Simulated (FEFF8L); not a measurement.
# NaTiSi₂O₆: extended fine structure at the Si K edge

NaTiSi₂O₆ in the monoclinic space group C2/c, with a = 9.702 Å, b = 8.880 Å, c = 5.304 Å and β = 106.8°. The EXAFS of the Si atoms was computed with FEFF from the structure: scattering paths within 5 Å, amplitude factor 0.9. Left: the oscillations, weighted by k². Right: the size of their Fourier transform over k from 3 to 11.5 1/Å. Ticks at the foot mark the neighbours' distances.

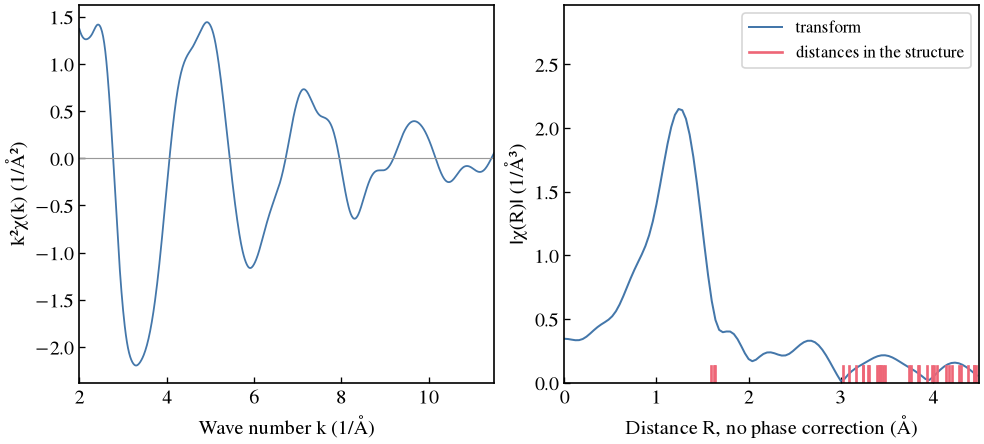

The transform's highest peak stands at 1.25 Å, 0.37 Å short of the nearest shell (one O at 1.60 Å, one O at 1.63 Å and two O at 1.64 Å): without a phase correction peaks appear at too small a distance. Farther out follow one Na at 3.03 Å, two Si at 3.09 Å and one O at 3.17 Å. The damping is that of 300 K in a Debye model with an assumed Debye temperature of 620 K. One Debye temperature serves for all pairs, so stiff bonds are damped too much and soft ones too little.

Cost of the run (FEFF8L, EXAFS paths, NaTiSi2O6, core hole full): 42 s of wall time on 1 thread of Arm Neoverse N1, shared host.
